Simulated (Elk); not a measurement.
System: Ba.

Input

```
tasks
  0
  33
  43
  53

xctype
  20

rgkmax
  10.0

gmaxvr
  20.0

lmaxapw
  10

lmaxo
  10

nrmtscf
  1.5

nxlo
  2

lorbcnd
  .true.

nempty
  8

epspot
  1e-06

epsengy
  1e-05

maxscl
  120

stype
  3

swidth
  0.001837466

tforce
  .true.

plot3d
  0 0 0
  1 0 0
  0 1 0
  0 0 1
  20 20 19

tshift
  .false.

sppath
  './'

avec
  7.55824309436 0.00000000000 0.00000000000
  0.00000000000 7.55824309436 0.00000000000
  0.00000000000 0.00000000000 6.81348124166

atoms
  1
  'Ba.in'
  1
  0.5000000000 0.5000000000 0.5000000000   0.000 0.000 0.000

ngridk
  7 7 7
```

Run with:

```sh
OMP_NUM_THREADS=2 elk
```

Below, planes, directions and counts refer to the conventional cell (a = 4.00 Å, b = 4.00 Å, c = 3.61 Å, α = 90.00°, β = 90.00°, γ = 90.00°).

Space group P4/mmm; a structure from a database of computed crystals, not necessarily the ambient phase.

These are results of Kohn-Sham DFT of a periodic cell, PBE, APW+lo converged in Elk, not measurements.

**What can the converged electron density and electron localisation function tell about the bonding?**

Ba–Ba (3.61 Å): ρ is about 0.07 e/Å³ halfway; the ELF is about 0 at the midpoint; no localised pair shows between them.
Ba–Ba (4.00 Å): the density is about 0.04 e/Å³ at the midpoint; the ELF is about 0 at the midpoint: no shared electron pair shows on this line.

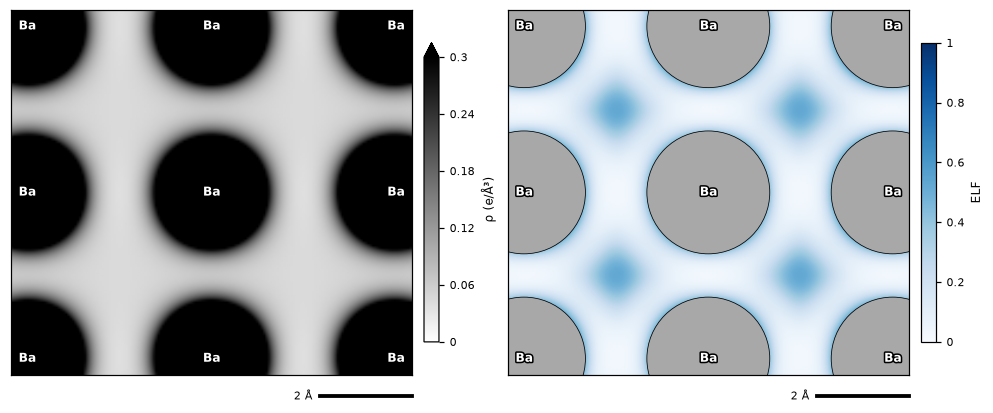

Computed electron density and electron localisation function on the (100) plane of the conventional cell, in this order. Grey discs cover the atomic cores in the ELF map. 

The calculation treats all electrons.

Time and hardware: the PBE single point behind this took 86 s of wall time on 2 threads of Arm Neoverse N1. The host was shared with other jobs.
